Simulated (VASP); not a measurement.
# Single-point calculation, with input and output: Si

System: Si (Fd-3m, 8 atoms in the cell).
Method: Kohn-Sham DFT of a periodic cell, PBE, VASP PAW PBE potentials, recommended, no spin polarisation (VASP 6.6.1).

The structure derives from a Materials Project entry. It belongs to a series of runs on one base structure; here: grid = ENCUT=350 dk=0.9 cell=2x2x1 ISMEAR=0 SIGMA=0.05 LREAL=Auto EDIFF=1e-06.

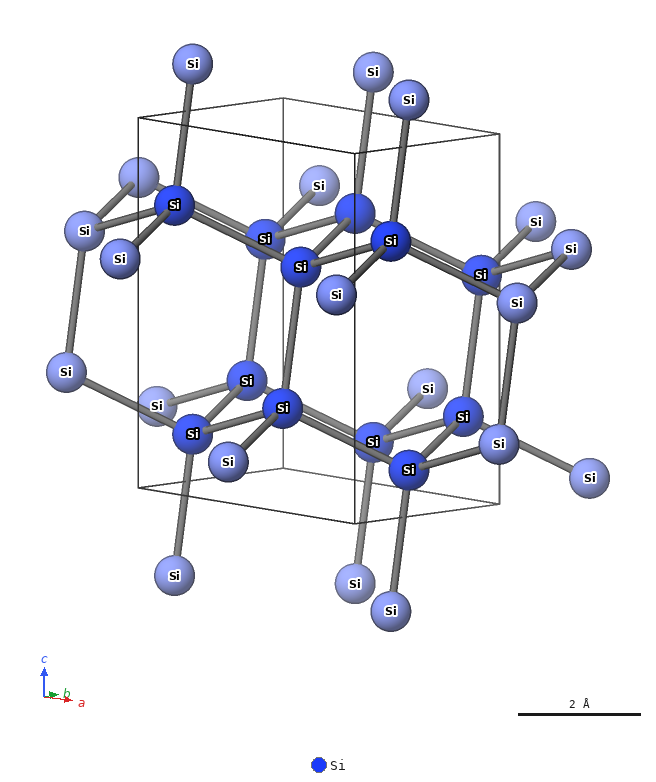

*The structure (ball-and-stick view of the reduced cell, seen at an oblique angle; neighbours outside the cell are drawn fainter).*

Near neighbours in the crystal (not all of them lie inside the picture): Si has 4 Si at 2.36 Å.

## INCAR
```
ALGO = Fast
EDIFF = 1E-6
ENCUT = 350
GGA = PE
ISIF = 2
ISMEAR = 0
LASPH = T
LCHARG = F
LREAL = Auto
LWAVE = F
NBANDS = 24
NELM = 120
PREC = Accurate
SIGMA = 0.05
```

## KPOINTS
```
k-points
0
Gamma
  3 3 3
```

## POSCAR
```
Si
1.0
    0.0000000000      5.4437023730      5.4437023730
    5.4437023730      0.0000000000      5.4437023730
    2.7218511865      2.7218511865      0.0000000000
Si
8
Direct
    0.2500000000      0.2500000000      0.5000000000
    0.2500000000      0.7500000000      0.5000000000
    0.7500000000      0.2500000000      0.5000000000
    0.7500000000      0.7500000000      0.5000000000
    0.3750000000      0.3750000000      0.7500000000
    0.3750000000      0.8750000000      0.7500000000
    0.8750000000      0.3750000000      0.7500000000
    0.8750000000      0.8750000000      0.7500000000
```

Run as:
```bash
cat potpaw_PBE.64/Si/POTCAR > POTCAR
mpirun -np 1 vasp_std > vasp.out
```

## OSZICAR
```
N       E                     dE             d eps       ncg     rms          rms(c)
DAV:   1     0.507750350823E+02    0.50775E+02   -0.96217E+03   384   0.796E+02
DAV:   2    -0.398769609642E+02   -0.90652E+02   -0.84042E+02   536   0.138E+02
DAV:   3    -0.435989756911E+02   -0.37220E+01   -0.36943E+01   512   0.264E+01
DAV:   4    -0.436537159075E+02   -0.54740E-01   -0.54704E-01   488   0.428E+00
DAV:   5    -0.436549133588E+02   -0.11975E-02   -0.11970E-02   512   0.549E-01    0.983E+00
RMM:   6    -0.431312973311E+02    0.52362E+00   -0.25013E-01   385   0.196E+00    0.599E+00
RMM:   7    -0.428912788246E+02    0.24002E+00   -0.63110E-01   411   0.328E+00    0.350E-01
RMM:   8    -0.428995581404E+02   -0.82793E-02   -0.54643E-02   423   0.113E+00    0.170E-01
RMM:   9    -0.429013801641E+02   -0.18220E-02   -0.14016E-02   443   0.512E-01    0.175E-01
RMM:  10    -0.429016687821E+02   -0.28862E-03   -0.21818E-03   443   0.236E-01    0.133E-01
RMM:  11    -0.429018697474E+02   -0.20097E-03   -0.10585E-03   422   0.162E-01    0.106E-01
RMM:  12    -0.429018724437E+02   -0.26963E-05   -0.17539E-04   455   0.747E-02    0.391E-02
RMM:  13    -0.429018757497E+02   -0.33060E-05   -0.39160E-05   462   0.304E-02    0.493E-02
RMM:  14    -0.429018775578E+02   -0.18080E-05   -0.77911E-06   405   0.148E-02    0.615E-02
RMM:  15    -0.429018758805E+02    0.16773E-05   -0.74199E-06   407   0.145E-02    0.140E-02
RMM:  16    -0.429018756081E+02    0.27233E-06   -0.10049E-06   288   0.663E-03
   1 F= -.42901876E+02 E0= -.42901876E+02  d E =-.267588E-12
```

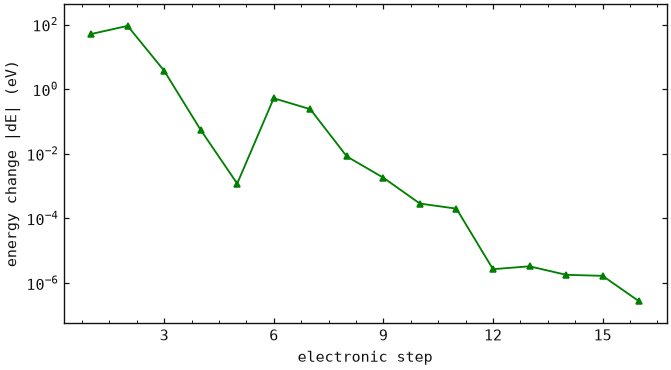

*Convergence of the self-consistent field: energy change |dE| against the electronic step.*

It takes 16 electronic steps. The density is held fixed in the first few steps, and dE rises again when its update begins.

## Parts of OUTCAR
```
EDIFF = 1E-6
   ENCUT = 350
   GGA = PE
   ISIF = 2
   ISMEAR = 0
   LASPH = T
   LREAL = Auto
   NELM = 120
   PREC = Accurate

 Found      8 irreducible k-points:

 Following reciprocal coordinates:
            Coordinates               Weight
  0.000000  0.000000  0.000000      1.000000
  0.333333  0.000000  0.000000      4.000000
  0.333333  0.333333  0.000000      2.000000
 -0.333333  0.333333  0.000000      2.000000
  0.000000  0.000000  0.333333      4.000000
  0.333333  0.000000  0.333333      8.000000
   k-points           NKPTS =      8   k-points in BZ     NKDIM =      8   number of bands    NBANDS=     24
   number of dos      NEDOS =    301   number of ions     NIONS =      8
   total plane-waves  NPLWV =  55296
   dimension x,y,z NGX =    48 NGY =   48 NGZ =   24
   dimension x,y,z NGXF=    96 NGYF=   96 NGZF=   48
   ions per type =               8
   NGX,Y,Z   is equivalent  to a cutoff of  10.37, 10.37, 10.37 a.u.
   NGXF,Y,Z  is equivalent  to a cutoff of  20.73, 20.73, 20.73 a.u.
 SYSTEM =  unknown system
   PREC   = accura    normal or accurate (medium, high low for compatibility)
   ISTART =      0    job   : 0-new  1-cont  2-samecut
   ICHARG =      2    charge: 1-file 2-atom 10-const
   ISPIN  =      1    spin polarized calculation?
   LNONCOLLINEAR =      F non collinear calculations
   LSORBIT =      F    spin-orbit coupling
   LASPH  =      T    aspherical Exc in radial PAW
   ENCUT  =  350.0 eV  25.72 Ry    5.07 a.u.  11.74 11.74  5.87*2*pi/ulx,y,z
   NELM   =    120;   NELMIN=  2; NELMDL= -5     # of ELM steps
   EDIFF  = 0.1E-05   stopping-criterion for ELM
   LREAL  =      T    real-space projection
   EDIFFG = 0.1E-04   stopping-criterion for IOM
   NSW    =      0    number of steps for IOM
   IBRION =     -1    ionic relax: 0-MD 1-quasi-New 2-CG
   NFREE  =      0    steps in history (QN), initial steepest desc. (CG)
   ISIF   =      2    stress and relaxation
   ISYM   =      2    0-nonsym 1-usesym 2-fastsym
   POTIM  = 0.5000    time-step for ionic-motion
   TEBEG  =    0.0;   TEEND  =   0.0 temperature during run
   PSTRESS=    0.0 pullay stress
   NELECT =      32.0000    total number of electrons
   NUPDOWN=      -1.0000    fix difference up-down
   EMIN   =  10.00;   EMAX   =-10.00  energy-range for DOS
   EFERMI =   0.00;   METHOD = LEGACY
   ISMEAR =     0;   SIGMA  =   0.05  broadening in eV -4-tet -1-fermi 0-gaus
   EFERMI_NEDOS =   21; number of points for ismear=-14 and -15
   IALGO  =     68    algorithm
   IMIX   =      4    mixing-type and parameters
     AMIX     =   0.40;   BMIX     =  1.00
     AMIX_MAG =   1.60;   BMIX_MAG =  1.00
  volume/ion in A,a.u.               =      20.16       136.08
  Fermi-wavevector in a.u.,A,eV,Ry     =   0.954766  1.804247 12.402783  0.911579
  Thomas-Fermi vector in A             =   2.083543
   LORBIT       =      0    0 simple, 1 ext, 2 COOP (PROOUT), +10 PAW based schemes
   GGA     = PE    functional components
   LHFCALC =     F    Hartree Fock is set to
   AEXX    =    0.0000 exact exchange contribution
   IVDW    =     0    specifies the selected vdW correction
   LEPSILON=     F    determine dielectric tensor
   LRPA    =     F    only Hartree local field effects (RPA)
 non-spin polarized calculation
 RMM-DIIS sequential band-by-band and
 Gauss-broadening in eV      SIGMA  =   0.05
  energy-cutoff  :      350.00
  volume of cell :      161.32
 maximum number of plane-waves:      2417
   NGX = 23   NGY = 23   NGZ = 11

 number of electron      31.9999995 magnetization

 Free energy of the ion-electron system (eV)
  ---------------------------------------------------
  ext. energy  EPLUGINS =         0.00000000
  ---------------------------------------------------
  free energy    TOTEN  =       -42.90187561 eV

  energy without entropy =      -42.90187561  energy(sigma->0) =      -42.90187561

 E-fermi :   6.0203     XC(G=0):  -9.3662     alpha+bet :-11.8943

 val. band max:        5.7825620394   @ k =   0.0000   0.0000   0.0000
 cond. band min:       6.4922816601   @ k =   0.0000   0.0000   0.0000
 fundamental gap:      0.7097196207
 Fermi energy:         6.0202890167

 k-point     1 :       0.0000    0.0000    0.0000
  band No.  band energies     occupation
      1      -6.1353      2.00000
      2      -3.8217      2.00000
      3      -3.8217      2.00000
      4      -2.0201      2.00000
      5      -2.0097      2.00000
      6      -1.1568      2.00000
      7      -1.1568      2.00000
      8       2.9421      2.00000
      9       2.9442      2.00000
     10       4.5844      2.00000
     11       4.5844      2.00000
     12       4.5864      2.00000
     13       4.5864      2.00000
     14       5.7764      2.00000
     15       5.7775      2.00000
     16       5.7826      2.00000
     17       6.4923      0.00000
     18       6.4977      0.00000
     19       7.2871      0.00000
     20       7.2871      0.00000
     21       8.3291      0.00000
     22       8.3310      0.00000
     23       8.3353      0.00000
     24       9.0721      0.00000

 k-point     2 :       0.3333    0.0000    0.0000
  band No.  band energies     occupation
      1      -5.7762      2.00000
      2      -4.7674      2.00000
      3      -3.6620      2.00000
      4      -3.0862      2.00000
      5      -0.7986      2.00000
      6      -0.7694      2.00000
      7       0.4664      2.00000
      8       2.1711      2.00000
      9       3.0147      2.00000
     10       3.2384      2.00000
     11       3.4048      2.00000
     12       4.0113      2.00000
     13       4.7818      2.00000
     14       4.7838      2.00000
     15       5.3291      2.00000
     16       5.3313      2.00000
     17       6.8423      0.00000
     18       7.5122      0.00000
     19       7.8089      0.00000
     20       8.1010      0.00000
     21       8.4938      0.00000
     22       8.9740      0.00000
     23       8.9798      0.00000
     24       9.2764      0.00000

 k-point     3 :       0.3333    0.3333    0.0000
  band No.  band energies     occupation
      1      -5.6539      2.00000
      2      -4.2420      2.00000
      3      -4.0437      2.00000
      4      -4.0437      2.00000
      5      -0.2029      2.00000
      6      -0.2029      2.00000
      7       0.7752      2.00000
      8       2.7459      2.00000
      9       2.7459      2.00000
     10       3.3742      2.00000
     11       3.3765      2.00000
     12       3.7360      2.00000
     13       4.4870      2.00000
     14       4.4870      2.00000
     15       4.5918      2.00000
     16       4.5950      2.00000
     17       6.5089      0.00000
     18       7.4794      0.00000
     19       7.7719      0.00000
     20       8.2106      0.00000
     21       8.2106      0.00000
     22       9.8855      0.00000
     23       9.8866      0.00000
     24      10.0051      0.00000

 k-point     4 :      -0.3333    0.3333    0.0000
  band No.  band energies     occupation
      1      -5.1917      2.00000
      2      -4.8436      2.00000
      3      -4.8436      2.00000
      4      -2.8947      2.00000
      5      -0.9679      2.00000
      6       1.3540      2.00000
      7       1.3540      2.00000
      8       1.3942      2.00000
      9       2.0731      2.00000
     10       3.3783      2.00000
     11       3.6779      2.00000
     12       3.7954      2.00000
     13       3.7954      2.00000
     14       4.0417      2.00000
     15       4.0417      2.00000
     16       5.2144      2.00000
     17       7.3415      0.00000
     18       7.7350      0.00000
     19       7.7350      0.00000
     20       8.7861      0.00000
     21       9.3264      0.00000
     22       9.6122      0.00000
     23       9.8236      0.00000
     24       9.8238      0.00000

 k-point     5 :       0.0000    0.0000    0.3333
  band No.  band energies     occupation
      1      -4.7665      2.00000
      2      -3.6598      2.00000
      3      -3.0862      2.00000
      4      -3.0862      2.00000
      5      -0.8041      2.00000
      6      -0.7687      2.00000
      7      -0.7687      2.00000
      8       0.4620      2.00000
      9       2.1687      2.00000
     10       2.1687      2.00000
     11       3.0139      2.00000
     12       3.2389      2.00000
     13       3.2389      2.00000
     14       4.0139      2.00000
     15       4.7807      2.00000
     16       4.7853      2.00000
     17       6.8467      0.00000
     18       6.8467      0.00000
     19       7.5197      0.00000
     20       7.8177      0.00000
     21       8.4918      0.00000
     22       8.4918      0.00000
     23       9.2753      0.00000
     24       9.2804      0.00000

 k-point     6 :       0.3333    0.0000    0.3333
  band No.  band energies     occupation
      1      -4.8432      2.00000
      2      -3.8597      2.00000
      3      -2.8922      2.00000
      4      -2.8806      2.00000
      5      -1.0476      2.00000
      6      -0.9730      2.00000
      7       0.1471      2.00000
      8       1.3503      2.00000
      9       1.3953      2.00000
     10       1.7944      2.00000
     11       2.2316      2.00000
     12       3.0360      2.00000
     13       3.4977      2.00000
     14       3.6783      2.00000
     15       3.7975      2.00000
     16       4.0420      2.00000
     17       7.3462      0.00000
     18       7.7385      0.00000
     19       8.6244      0.00000
     20       9.1325      0.00000
     21       9.3207      0.00000
     22       9.4891      0.00000
     23       9.8236      0.00000
     24       9.9919      0.00000

 [... further k-points ...]

------------------------ aborting loop because EDIFF is reached ----------------------------------------

  FORCE on cell =-STRESS in cart. coord.  units (eV):
  Direction    XX          YY          ZZ          XY          YZ          ZX
  --------------------------------------------------------------------------------------
  -------------------------------------------------------------------------------------
  Total        2.1745503      2.1745503      0.4817364      1.3042682      0.0000000     -0.0000000
  in kB       21.5971741     21.5971741      4.7845036     12.9537157      0.0000000     -0.0000000
  external PRESSURE =      15.9929506 kB  Pullay stress =       0.0000000 kB

 VOLUME and BASIS-vectors are now :
 -----------------------------------------------------------------------------
  energy-cutoff  :      350.00
  volume of cell :      161.32
      direct lattice vectors                 reciprocal lattice vectors
     0.000000000  5.443702373  5.443702373    -0.091849254  0.091849254  0.091849254
     5.443702373  0.000000000  5.443702373     0.091849254 -0.091849254  0.091849254
     2.721851186  2.721851186  0.000000000     0.183698507  0.183698507 -0.183698507

 POSITION                                       TOTAL-FORCE (eV/Angst)
 -----------------------------------------------------------------------------------
      2.72185      2.72185      2.72185         0.000000      0.000000      0.009220
      5.44370      2.72185      5.44370         0.000000      0.000000      0.009220
      2.72185      5.44370      5.44370         0.000000      0.000000      0.009220
      5.44370      5.44370      8.16555         0.000000      0.000000      0.009220
      4.08278      4.08278      4.08278        -0.000000     -0.000000     -0.009220
      6.80463      4.08278      6.80463        -0.000000     -0.000000     -0.009220
      4.08278      6.80463      6.80463        -0.000000     -0.000000     -0.009220
      6.80463      6.80463      9.52648        -0.000000     -0.000000     -0.009220
 -----------------------------------------------------------------------------------
    total drift:                               -0.000000      0.000000     -0.000000

  FREE ENERGIE OF THE ION-ELECTRON SYSTEM (eV)
  ---------------------------------------------------
  free  energy   TOTEN  =       -42.9018756081 eV

  energy  without entropy=      -42.9018756081  energy(sigma->0) =      -42.90187561
```

## CONTCAR
```
Si
   1.00000000000000
     0.0000000000000000    5.4437023729999998    5.4437023729999998
     5.4437023729999998    0.0000000000000000    5.4437023729999998
     2.7218511864999999    2.7218511864999999    0.0000000000000000
  Si
     8
Direct
     0.2500000000000000    0.2500000000000000    0.5000000000000000
     0.2500000000000000    0.7500000000000000    0.5000000000000000
     0.7500000000000000    0.2500000000000000    0.5000000000000000
     0.7500000000000000    0.7500000000000000    0.5000000000000000
     0.3750000000000000    0.3750000000000000    0.7500000000000000
     0.3750000000000000    0.8750000000000000    0.7500000000000000
     0.8750000000000000    0.3750000000000000    0.7500000000000000
     0.8750000000000000    0.8750000000000000    0.7500000000000000

  0.00000000E+00  0.00000000E+00  0.00000000E+00
  0.00000000E+00  0.00000000E+00  0.00000000E+00
  0.00000000E+00  0.00000000E+00  0.00000000E+00
  0.00000000E+00  0.00000000E+00  0.00000000E+00
  0.00000000E+00  0.00000000E+00  0.00000000E+00
  0.00000000E+00  0.00000000E+00  0.00000000E+00
  0.00000000E+00  0.00000000E+00  0.00000000E+00
  0.00000000E+00  0.00000000E+00  0.00000000E+00
```

## Key numbers

| quantity | value |
| --- | --- |
| outcome | converged |
| space group (tolerance 0.01 Å) | Fd-3m (227) |
| electrons treated | 32 |
| free energy | −42.9019 eV |
| Fermi energy | 6.020 eV |
| gap on the k-point mesh | 0.71 eV |
| pressure | 1.60 GPa |
| largest force (length of the vector) | 0.009 eV/Å |
| hardware | 1 thread of AMD EPYC (Zen 5), 64 GiB of memory available, shared host |
| wall time | 19 s |
| peak memory | 0.17 GiB |

## Notes

Settings chosen away from the usual ones: grid = ENCUT=350 dk=0.9 cell=2x2x1 ISMEAR=0 SIGMA=0.05 LREAL=Auto EDIFF=1e-06. The settings depart from the standard set-up of this series, which can bear on the numbers.
